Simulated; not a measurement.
# The crystal structure of Te₄O₉

Te₄O₉, trigonal, space group R3̄ (No. 148); a = 9.511 Å and c = 15.588 Å. This is the relaxed structure, by PBE.

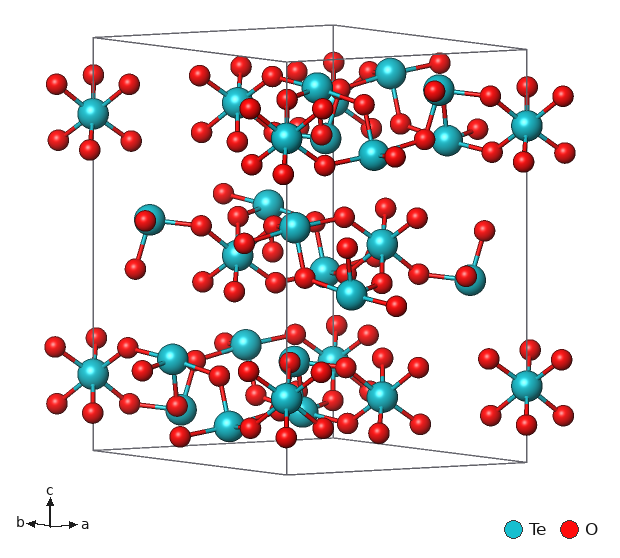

Thin lines mark the conventional cell. Atoms beyond the cell are drawn where they complete the neighbours of those inside.

Of the 24 Te atoms in the cell, 6 have six O neighbours, 1.94–1.99 Å away, at the corners of an octahedron. The other 18 have four O neighbours, two at 1.92–1.94 Å and two at 2.05–2.15 Å. Each O is bound to two Te. The bonds drawn link the atoms into layers; none run from one layer to the next.

With 6 formula units in a cell of 1221.1 Å³ the density is 5.34 g/cm³. The run says nothing on whether this crystal structure is the stable one.

Run time: 4.4 min on 4 threads of Arm Neoverse V2, shared host (cell relaxation, PBE, Te4O9, 26 atoms, k-mesh 4×4×4, cutoff 420 eV).
